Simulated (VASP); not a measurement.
# Mg (Magnesium): structure and properties in VASP

Aim: relax Mg (Magnesium) with PBE + D3(BJ), compute its properties on that cell and hold them against experiment. The steps: relaxing cell and atoms (PBE + D3(BJ)), second relaxation, density, ELF and potential (PBE + D3(BJ)), bands along the symmetry lines (PBE + D3(BJ)), total and projected DOS (PBE + D3(BJ)), volume scan with PBE + D3(BJ), fit for PBE + D3(BJ), zone-centre phonons (PBE + D3(BJ)) and optical spectrum (PBE + D3(BJ)). The start is a cell from a database of measured crystal structures.

Main program and level: VASP 6.6.1; PBE with D3(BJ); plane waves and PAW (Mg).

Experimental background.

For Mg, hcp (bulk crystal), “Theoretical and Experimental Research of Hydrogen Solid Solution in Mg and Mg-Al System” (2022, pmc:8911465) quotes earlier work: lattice constant c (c, literature experimental value) 5.213 Å [literature experimental value quoted for comparison; measurement temperature not stated].

**1. The starting structure**

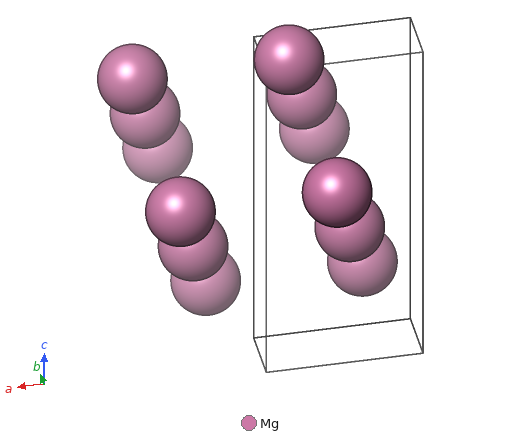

Start, viewed from a free direction; magnesium pink. 2×3×1 cells are drawn.

**2. Relaxing cell and atoms (PBE + D3(BJ))**

The start need not lie at this functional's minimum. ISIF = 3 frees volume, shape and positions, and EDIFFG sets the threshold on forces and stress at which the search stops. PBE, the usual starting point, adds the gradient of the density. A dispersion term adds the long-range attraction that semilocal functionals lack. D3 with Becke-Johnson damping keeps a finite attraction at short range.

INCAR reads:

```
SYSTEM = Mg
PREC = Accurate
ENCUT = 400
EDIFF = 1E-06
NELM = 100
ISMEAR = 1
SIGMA = 0.2
LREAL = .FALSE.
ALGO = Normal
GGA = PE
IVDW = 12
NBANDS = 8
LORBIT = 11
LWAVE = .FALSE.
LCHARG = .FALSE.
KPAR = 2
IBRION = 2
NSW = 60
ISIF = 3
EDIFFG = -0.01
```

POSCAR reads:

```
Mg
1.0
    3.2093000000      0.0000000000      0.0000000000
   -1.6046500000      2.7793353284      0.0000000000
    0.0000000000      0.0000000000      5.2103000000
Mg
2
Direct
    0.3333333333      0.6666666667      0.2500000000
    0.6666666667      0.3333333333      0.7500000000
```

KPOINTS reads:

```
Automatic mesh
0
Gamma
10 10 5
0 0 0
```

PAW data sets: Mg (PBE family, release 64).

Command:

```sh
$ mpirun -np 2 vasp_std
```

The program printed:

```text
[banner, memory and clock lines left out]
running    2 mpi-ranks, on    1 nodes
 distrk:  each k-point on    1 cores,    2 groups
 distr:  one band on    1 cores,    1 groups

 POSCAR found type information on POSCAR Mg
 POSCAR found :  1 types and       2 ions
 LDA part: xc-table for (Slater+PW92), standard interpolation
 POSCAR, INCAR and KPOINTS ok, starting setup
 FFT: planning ... GRIDC
 FFT: planning ... GRID_SOFT
 FFT: planning ... GRID
 WAVECAR not read
 entering main loop
       N       E                     dE             d eps       ncg     rms          rms(c)
DAV:   1    -0.141348150386E+01   -0.14135E+01   -0.11099E+03   672   0.284E+02
DAV:   2    -0.300663771335E+01   -0.15932E+01   -0.15570E+01   888   0.179E+01
DAV:   3    -0.301571081696E+01   -0.90731E-02   -0.90701E-02   952   0.174E+00
DAV:   4    -0.301573339917E+01   -0.22582E-04   -0.22582E-04   912   0.686E-02
DAV:   5    -0.301573345277E+01   -0.53604E-07   -0.53384E-07   992   0.296E-03    0.956E-01
DAV:   6    -0.300974303337E+01    0.59904E-02   -0.63817E-04   784   0.207E-01    0.612E-01
DAV:   7    -0.300230045602E+01    0.74426E-02   -0.25202E-03   744   0.362E-01    0.343E-02
DAV:   8    -0.300231361079E+01   -0.13155E-04   -0.15133E-05   992   0.246E-02    0.756E-03
DAV:   9    -0.300231212003E+01    0.14908E-05   -0.12487E-06   768   0.588E-03    0.620E-04
DAV:  10    -0.300231187096E+01    0.24907E-06   -0.47032E-09   512   0.469E-04
   1 F= -.35624579E+01 E0= -.35606551E+01  d E =-.356246E+01
 curvature:   0.00 expect dE= 0.000E+00 dE for cont linesearch  0.000E+00
 trial: gam= 0.00000 g(F)=  0.103E-50 g(S)=  0.376E-01 ort = 0.000E+00 (trialstep = 0.100E+01)
 search vector abs. value=  0.376E-01
 bond charge predicted
       N       E                     dE             d eps       ncg     rms          rms(c)
DAV:   1    -0.299831462187E+01    0.39975E-02   -0.10099E-01   832   0.153E+00    0.106E-01
DAV:   2    -0.299814589774E+01    0.16872E-03   -0.41123E-04   800   0.131E-01    0.676E-02
DAV:   3    -0.299799927178E+01    0.14663E-03   -0.48658E-05   808   0.342E-02    0.316E-03
DAV:   4    -0.299799819436E+01    0.10774E-05   -0.57220E-07   672   0.473E-03    0.168E-03
DAV:   5    -0.299799746188E+01    0.73248E-06   -0.13651E-07   416   0.201E-03
   2 F= -.35874416E+01 E0= -.35859533E+01  d E =-.249837E-01
[...]
3 F= -.35897543E+01 E0= -.35884869E+01  d E =-.272965E-01
[...]
4 F= -.35897615E+01 E0= -.35885122E+01  d E =-.273036E-01
[...]
5 F= -.35909043E+01 E0= -.35900725E+01  d E =-.114282E-02
[...]
6 F= -.35915683E+01 E0= -.35911859E+01  d E =-.180680E-02
 curvature:  -1.54 expect dE=-0.106E-03 dE for cont linesearch -0.963E-07
 trial: gam= 0.01542 g(F)=  0.670E-49 g(S)=  0.687E-04 ort =-0.887E-05 (trialstep = 0.137E+01)
 search vector abs. value=  0.688E-04
 bond charge predicted
       N       E                     dE             d eps       ncg     rms          rms(c)
DAV:   1    -0.299247383966E+01   -0.18845E-02   -0.32500E-04   864   0.884E-02    0.571E-03
DAV:   2    -0.299247278136E+01    0.10583E-05   -0.11506E-06   680   0.723E-03    0.366E-03
DAV:   3    -0.299247145287E+01    0.13285E-05   -0.88544E-08   408   0.178E-03    0.175E-04
DAV:   4    -0.299247149309E+01   -0.40223E-07   -0.22182E-09   384   0.340E-04
   7 F= -.35916095E+01 E0= -.35912065E+01  d E =-.411948E-04
 trial-energy change:   -0.000041  1 .order   -0.000043   -0.000094    0.000008
 step:   1.2597(harm=  1.2597)  dis= 0.00000  next Energy=    -3.591611 (dE=-0.432E-04)
 reached required accuracy - stopping structural energy minimisation
```

Wall time 6.6 s (2 MPI ranks of Intel Xeon 6975P-C (Granite Rapids), shared host); peak memory 0.3 GiB; 12 s of CPU time.

The logs omit lines about the potential files and the build; timing stands in the text.

Parts of OUTCAR (step 2):

```text
ion  position               nearest neighbor table
   1  0.333  0.667  0.250-   2 3.20   2 3.20   2 3.20   2 3.20   2 3.20   2 3.20
   2  0.667  0.333  0.750-   1 3.20   1 3.20   1 3.20   1 3.20   1 3.20   1 3.20

  LATTYP: Found a hexagonal cell.
 ALAT       =     3.2093000000
 C/A-ratio  =     1.6235004518

 Subroutine GETGRP returns: Found 24 space group operations
 (whereof 12 operations were pure point group operations)

The static configuration has the point symmetry D_3d.
 The point group associated with its full space group is D_6h.

 Found     42 irreducible k-points:

   k-points           NKPTS =     42   k-points in BZ     NKDIM =     42   number of bands    NBANDS=      8

   dimension x,y,z NGX =    24 NGY =   24 NGZ =   36
   dimension x,y,z NGXF=    48 NGYF=   48 NGZF=   72

   ENCUT  =  400.0 eV  29.40 Ry    5.42 a.u.   5.23  5.23  8.50*2*pi/ulx,y,z

   NELECT =       4.0000    total number of electrons

 k-points in reciprocal lattice and weights: Automatic mesh
   0.00000000  0.00000000  0.00000000       0.002
   0.10000000  0.00000000  0.00000000       0.012
   0.20000000  0.00000000  0.00000000       0.012
   0.30000000  0.00000000  0.00000000       0.012
   0.40000000  0.00000000  0.00000000       0.012
   0.50000000  0.00000000  0.00000000       0.006
   0.10000000  0.10000000  0.00000000       0.012
   0.20000000  0.10000000  0.00000000       0.024
   0.30000000  0.10000000  0.00000000       0.024
[...]
0.40000000  0.20000000  0.40000000       0.024
   0.30000000  0.30000000  0.40000000       0.024

 Edisp (eV)   -0.60098

 average (electrostatic) potential at core
       1 -38.8430       2 -38.8430

 E-fermi :   2.9820

 k-point     1 :       0.0000    0.0000    0.0000
  band No.  band energies     occupation
      1      -4.2446      2.00000
      2       0.9976      2.00000
      3       1.4139      2.00000
      4      14.5134      0.00000
      5      14.5134      0.00000
      6      14.8125      0.00000
      7      14.8125      0.00000
      8      14.8314      0.00000

 k-point     2 :       0.1000    0.0000    0.0000
  band No.  band energies     occupation
      1      -4.0363      2.00000
      2       1.1873      2.00000
      3       1.6159      2.00000
      4      11.6353      0.00000
      5      13.1309      0.00000
      6      13.8128      0.00000
      7      15.6012      0.00000
      8      16.3763      0.00000

 k-point     3 :       0.2000    0.0000    0.0000
  band No.  band energies     occupation
      1      -3.4144      2.00000
      2       1.7572      2.00000
      3       2.2093      2.00000
      4       8.5206      0.00000
      5      11.9376      0.00000
      6      12.1559      0.00000
      7      13.2400      0.00000
      8      14.5137      0.00000

 Edisp (eV)   -0.59914

  Total      -0.00226    -0.00226    -0.00369     0.00000     0.00000     0.00000
  in kB      -0.08326    -0.08326    -0.13604     0.00000     0.00000     0.00000
  external pressure =       -0.10 kB  Pullay stress =        0.00 kB

  energy-cutoff  :      400.00
  volume of cell :       43.45
      direct lattice vectors                 reciprocal lattice vectors
     3.107394334  0.000000000  0.000000000     0.321813034  0.185798842 -0.000000000
    -1.553697167  2.691082433  0.000000000    -0.000000000  0.371597684 -0.000000000
     0.000000000  0.000000000  5.196007830     0.000000000 -0.000000000  0.192455445

 POSITION                                       TOTAL-FORCE (eV/Angst)
 -----------------------------------------------------------------------------------
     -0.00000      1.79405      1.29900        -0.000000     -0.000000      0.000000
      1.55370      0.89703      3.89701         0.000000      0.000000     -0.000000
 -----------------------------------------------------------------------------------
    total drift:                                0.000000     -0.000000      0.000000

  FREE ENERGIE OF THE ION-ELECTRON SYSTEM (eV)
  ---------------------------------------------------
  free  energy   TOTEN  =        -3.5916094875 eV

  energy  without entropy=       -3.5904004897  energy(sigma->0) =       -3.59120649

 reached required accuracy - stopping structural energy minimisation

 total charge
# of ion       s       p       d       tot
------------------------------------------
    1        0.213   0.136   0.013   0.361
    2        0.213   0.136   0.013   0.361
--------------------------------------------------
tot          0.425   0.271   0.026   0.722

[... 3 further parts left out ...]
```

CONTCAR:

```
Mg
   1.00000000000000
     3.1073943344609392    0.0000000000000000    0.0000000000000000
    -1.5536971672304696    2.6910824332503327    0.0000000000000000
     0.0000000000000000    0.0000000000000000    5.1960078302916717
  Mg
     2
Direct
     0.3333333332999970    0.6666666667000030    0.2500000000000000
     0.6666666667000030    0.3333333332999970    0.7500000000000000
```

The k-mesh is coarse for a metal. Dispersion corrections of this kind ignore metallic screening and tend to overbind metals. The run keeps the 24 symmetry operations of its start, so it cannot find a distortion of lower symmetry.

The steps of the relaxation:

```
step  energy less that of the first step (eV)  largest force (eV/Å)  pressure (GPa)  volume (Å³)
   1                                   0.0000                0.0000           -2.41        46.47
   2                                  -0.0250                0.0000           -0.68        44.16
   3                                  -0.0273                0.0000            0.07        43.32
   4                                  -0.0273                0.0000            0.13        43.26
   5                                  -0.0284                0.0000            0.12        43.28
   6                                  -0.0291                0.0000            0.11        43.32
   7                                  -0.0292                0.0000           -0.01        43.45
```

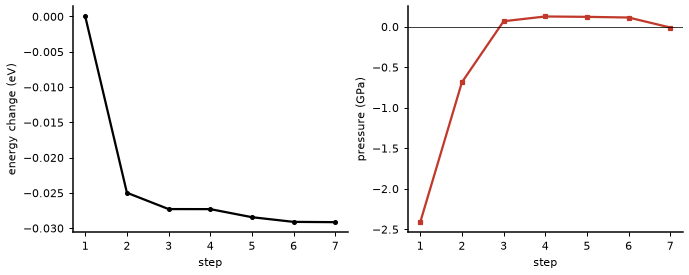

Energy and pressure along the relaxation.

```
conventional cell, symmetrised  before  after  change
                         a (Å)   3.209  3.107  -3.2 %
                         b (Å)   3.209  3.107  -3.2 %
                         c (Å)   5.210  5.196  -0.3 %
              volume (Å³/atom)   23.24  21.73  -6.5 %
```

The relaxed structure:

```xyz
2
Lattice="3.1074 0.0000 0.0000 -1.5537 2.6911 0.0000 0.0000 0.0000 5.1960" Properties=species:S:1:pos:R:3 pbc="T T T"
Mg    0.0000    1.7941    1.2990
Mg    1.5537    0.8970    3.8970
```

This step gave:

```yaml
electrons: 4
bands: 8
irreducible_k_points: 42
symmetry_operations: 24
free_energy_toten: -3.592 eV
energy_at_zero_smearing: -3.591 eV
fermi_energy: 2.982 eV
pressure: -0.01009 GPa
metallic: yes
scf_cycles_over_all_ionic_steps: 33
```

It ends with forces that vanish by symmetry and a pressure of -0.01 GPa. The volume lies -6.5 % from that of the database's start, which holds the thermal and zero-point expansion of its experiment.

**3. Second relaxation**

The basis stayed that of the start cell while the cell moved. A rerun from the cell reached resets it; the error of the finite cutoff stays.

INCAR is that of step 2.

POSCAR reads:

```
Mg
1.0
    3.1073943345      0.0000000000      0.0000000000
   -1.5536971672      2.6910824333      0.0000000000
    0.0000000000      0.0000000000      5.1960078303
Mg
2
Direct
    0.3333333333      0.6666666667      0.2500000000
    0.6666666667      0.3333333333      0.7500000000
```

KPOINTS is that of step 2.

Command:

```sh
$ mpirun -np 2 vasp_std
```

The program printed:

```text
[... set-up lines as in an earlier step ...]
 entering main loop
       N       E                     dE             d eps       ncg     rms          rms(c)
DAV:   1    -0.103315977688E+01   -0.10332E+01   -0.12081E+03   680   0.295E+02
DAV:   2    -0.299666898448E+01   -0.19635E+01   -0.18906E+01   984   0.192E+01
DAV:   3    -0.300618502538E+01   -0.95160E-02   -0.95109E-02   864   0.176E+00
DAV:   4    -0.300621508358E+01   -0.30058E-04   -0.30058E-04   976   0.845E-02
DAV:   5    -0.300621517346E+01   -0.89881E-07   -0.89948E-07   864   0.376E-03    0.944E-01
DAV:   6    -0.299977115424E+01    0.64440E-02   -0.49102E-04   832   0.181E-01    0.604E-01
DAV:   7    -0.299243571671E+01    0.73354E-02   -0.18435E-03   720   0.312E-01    0.324E-02
DAV:   8    -0.299244377654E+01   -0.80598E-05   -0.14687E-05  1024   0.238E-02    0.705E-03
DAV:   9    -0.299244284215E+01    0.93439E-06   -0.10872E-06   752   0.554E-03
   1 F= -.35915808E+01 E0= -.35911779E+01  d E =-.359158E+01
 curvature:   0.00 expect dE= 0.000E+00 dE for cont linesearch  0.000E+00
 trial: gam= 0.00000 g(F)=  0.193E-46 g(S)=  0.571E-06 ort = 0.000E+00 (trialstep = 0.100E+01)
 search vector abs. value=  0.571E-06
 reached required accuracy - stopping structural energy minimisation
```

Wall time 2.2 s (2 MPI ranks); peak memory 0.27 GiB; 3.5 s of CPU time.

OUTCAR, selected parts (step 3):

```text
  LATTYP: Found a hexagonal cell.
 ALAT       =     3.1073943345
 C/A-ratio  =     1.6721430469

 Found     42 irreducible k-points:

   dimension x,y,z NGX =    20 NGY =   20 NGZ =   36
   dimension x,y,z NGXF=    40 NGYF=   40 NGZF=   72

   ENCUT  =  400.0 eV  29.40 Ry    5.42 a.u.   5.07  5.07  8.47*2*pi/ulx,y,z

   NELECT =       4.0000    total number of electrons

 E-fermi :   2.9820

 k-point     1 :       0.0000    0.0000    0.0000
  band No.  band energies     occupation
      1      -4.2445      2.00000
      2       0.9976      2.00000
      3       1.4140      2.00000
      4      14.5134      0.00000
      5      14.5134      0.00000
      6      14.8125      0.00000
      7      14.8125      0.00000
      8      14.8314      0.00000

 k-point     2 :       0.1000   -0.0000    0.0000
  band No.  band energies     occupation
      1      -4.0363      2.00000
      2       1.1873      2.00000
      3       1.6159      2.00000
      4      11.6354      0.00000
      5      13.1309      0.00000
      6      13.8128      0.00000
      7      15.6012      0.00000
      8      16.3752      0.00000

 Edisp (eV)   -0.59914

  Total      -0.00224    -0.00224    -0.00369    -0.00000     0.00000     0.00000
  in kB      -0.08254    -0.08254    -0.13625    -0.00000     0.00000     0.00000
  external pressure =       -0.10 kB  Pullay stress =        0.00 kB

  energy-cutoff  :      400.00
  volume of cell :       43.45
      direct lattice vectors                 reciprocal lattice vectors
     3.107394334  0.000000000  0.000000000     0.321813034  0.185798842  0.000000000
    -1.553697167  2.691082433  0.000000000     0.000000000  0.371597684  0.000000000
     0.000000000  0.000000000  5.196007830     0.000000000  0.000000000  0.192455445

 POSITION                                       TOTAL-FORCE (eV/Angst)
 -----------------------------------------------------------------------------------
     -0.00000      1.79405      1.29900         0.000000     -0.000000      0.000000
      1.55370      0.89703      3.89701        -0.000000      0.000000      0.000000
 -----------------------------------------------------------------------------------
    total drift:                                0.000000     -0.000000      0.000000

  FREE ENERGIE OF THE ION-ELECTRON SYSTEM (eV)
  ---------------------------------------------------
  free  energy   TOTEN  =        -3.5915808365 eV

  energy  without entropy=       -3.5903720957  energy(sigma->0) =       -3.59117792

[... 5 parts as in an earlier step ...]

[... 7 further parts left out ...]
```

Little changed from the start: no atom moved by 0.005 Å and no cell edge by 0.1 %.

Numbers from this step:

* pressure: -0.01004 GPa
* SCF cycles over all ionic steps: 9

It ends with forces that vanish by symmetry and a pressure of -0.01 GPa. The volume moved by under 0.01 %: the run met its threshold at the first step.

**4. Density, ELF and potential (PBE + D3(BJ))**

The relaxed cell gets a fresh self-consistent run, on a basis set for its own volume, to fix the density and to check the remaining stress.

Changes to INCAR since step 3:

```diff
@@ -14,7 +14,5 @@
 LWAVE = .FALSE.
-LCHARG = .FALSE.
-KPAR = 2
-IBRION = 2
-NSW = 60
-ISIF = 3
-EDIFFG = -0.01
+LCHARG = .TRUE.
+ISIF = 2
+LELF = .TRUE.
+LVHAR = .TRUE.
```

POSCAR is that of step 3.

KPOINTS is that of step 3.

Command:

```sh
$ mpirun -np 2 vasp_std
```

The program printed:

```text
[banner, memory and clock lines left out]
running    2 mpi-ranks, on    1 nodes
 distrk:  each k-point on    2 cores,    1 groups
 distr:  one band on    1 cores,    2 groups

 POSCAR found type information on POSCAR Mg
 POSCAR found :  1 types and       2 ions
 LDA part: xc-table for (Slater+PW92), standard interpolation
 POSCAR, INCAR and KPOINTS ok, starting setup
 FFT: planning ... GRIDC
 FFT: planning ... GRID_SOFT
 FFT: planning ... GRID
 WAVECAR not read
 entering main loop
       N       E                     dE             d eps       ncg     rms          rms(c)
[... 2 cycles as in an earlier step ...]
DAV:   3    -0.300618502539E+01   -0.95160E-02   -0.95109E-02   864   0.176E+00
DAV:   4    -0.300621508359E+01   -0.30058E-04   -0.30058E-04   976   0.845E-02
DAV:   5    -0.300621517333E+01   -0.89739E-07   -0.89948E-07   864   0.376E-03    0.944E-01
DAV:   6    -0.299977115461E+01    0.64440E-02   -0.49102E-04   832   0.181E-01    0.604E-01
DAV:   7    -0.299243571684E+01    0.73354E-02   -0.18435E-03   720   0.312E-01    0.324E-02
DAV:   8    -0.299244377667E+01   -0.80598E-05   -0.14687E-05  1024   0.238E-02    0.705E-03
DAV:   9    -0.299244284228E+01    0.93439E-06   -0.10872E-06   752   0.554E-03
   1 F= -.35915808E+01 E0= -.35911779E+01  d E =-.120874E-02
```

The job ended after 2.2 s (2 MPI ranks; peak memory 0.24 GiB).

OUTCAR, selected parts (step 4):

```text
 Found     42 irreducible k-points:

   NELECT =       4.0000    total number of electrons

 E-fermi :   2.9820

 Edisp (eV)   -0.59914

  Total      -0.00224    -0.00224    -0.00369    -0.00000    -0.00000     0.00000
  in kB      -0.08254    -0.08254    -0.13625    -0.00000    -0.00000     0.00000
  external pressure =       -0.10 kB  Pullay stress =        0.00 kB

  FREE ENERGIE OF THE ION-ELECTRON SYSTEM (eV)
  ---------------------------------------------------
  free  energy   TOTEN  =        -3.5915808366 eV

  energy  without entropy=       -3.5903720959  energy(sigma->0) =       -3.59117792

[... 18 parts as in an earlier step ...]
```

Numbers from this step:

| Quantity | Value |
| --- | --- |
| SCF cycles | 9 |

Valence electrons inside each PAW sphere by angular momentum. Sphere charges, by row:

```
atom  s (e)  p (e)  d (e)  tot (e)
 Mg1  0.213  0.136  0.013    0.361
 Mg2  0.213  0.136  0.013    0.361
```

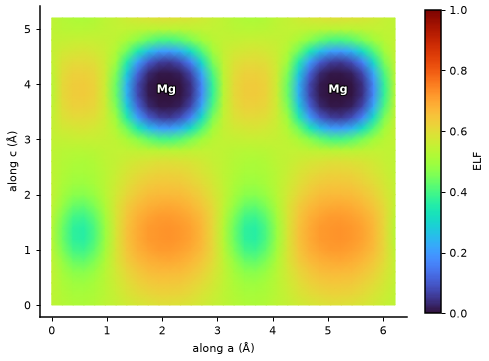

ELF in the ac plane at fractional y = 0.333, with atoms of Mg within 0.2 Å of it. It is the smooth field of the valence electrons, not physical close to the nuclei.

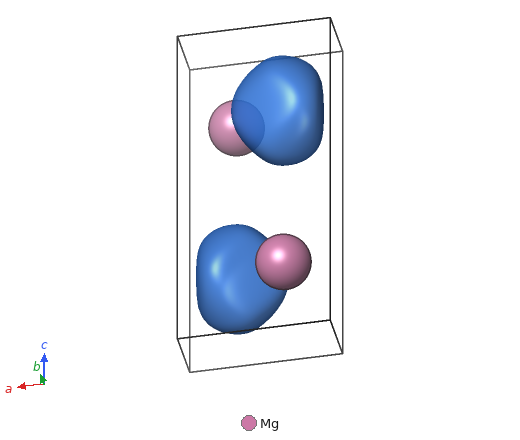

Surface of ELF = 0.64.

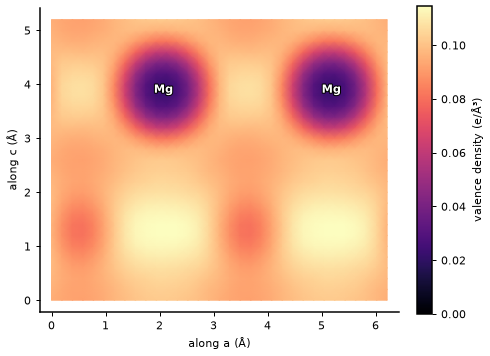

Valence density in the ac plane at fractional y = 0.333, with atoms of Mg within 0.2 Å of it. It is the smooth field of the valence electrons, not physical close to the nuclei.

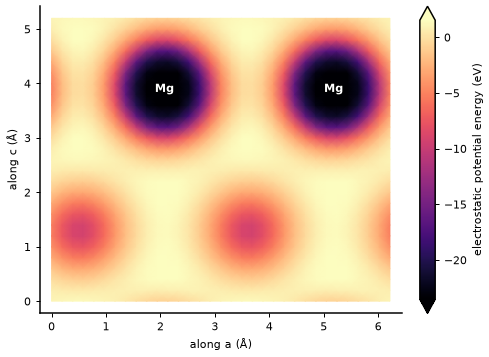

Electrostatic potential energy in the ac plane at fractional y = 0.333, with atoms of Mg within 0.2 Å of it. With pseudopotentials it is smooth inside the atoms' cores, unlike the true potential.

In this run the pressure is -0.01 GPa, small enough to go on.

(Part 1 of 4 ends here.)

[Lines on the potential files, build, host, timing and source positions are cut from VASP's logs without a mark.]

[Logs are printed without paths, hosts, clocks, repeated set-up lines and the standing remarks that a program may print on its own settings, such as how far it seeks lower states.]

[Hosts, paths, dates, database ids (printed as entryN), source tags and the programs' standing remarks are cut or masked in the printed files.]

[A measured line is paired with the nearest computed mode of its activity, which favours agreement.]

[In band tables of VASP the shares of atoms and orbitals are scaled to a sum of 1 inside the atoms' spheres.]
